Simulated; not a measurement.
# LaAuSb₂: crystal structure

LaAuSb₂ (space group P4/nmm, No. 129), with a = 4.429 Å and c = 10.629 Å. This is the relaxed structure, by r²SCAN with rVV10 dispersion.

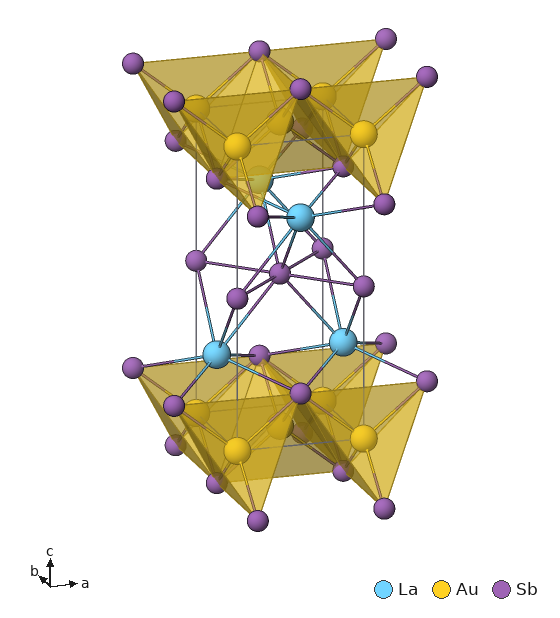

The Au atoms sit inside the shaded polyhedra. Thin lines mark the conventional cell. Atoms beyond the cell are drawn where they complete the neighbours of those inside.

Around each La lie eight Sb, four at 3.26 Å and four at 3.43 Å. Each Au has four Sb neighbours, 2.85 Å away, at the corners of a distorted tetrahedron. The AuSb₄ tetrahedra share edges and corners with one another. Taken together, the bonds run through the whole crystal in three dimensions.

With 2 formula units in a cell of 208.5 Å³ the density is 9.23 g/cm³.

Cost of the run (cell relaxation, r2SCAN+rVV10, LaSb2Au, 8 atoms, k-mesh 8×8×4, cutoff 500 eV): 3.5 min of wall time on 4 threads of Arm Neoverse V1, shared host.
